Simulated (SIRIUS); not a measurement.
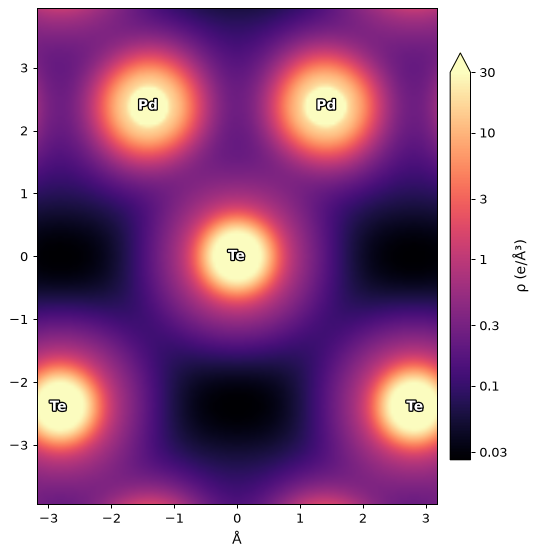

Figure. TePd. Electron density on the (110) plane of the conventional cell.

Space group P6₃/mmc.

Level of theory: Kohn-Sham DFT of a periodic cell, PBE, all-electron FP-LAPW in SIRIUS.

Q: Interpret the plot.

A: The plane passes through Te and Pd nuclei. Te–Pd (2.79 Å): the density is about 0.35 e/Å³ at the midpoint. Between the atoms the lowest density in this plane is 0.03 e/Å³.

Run time: the PBE single point behind this (4 atoms in its input) took 3 min of wall time on one thread of Arm Neoverse V1. The host was shared with other jobs, which can slow a run.
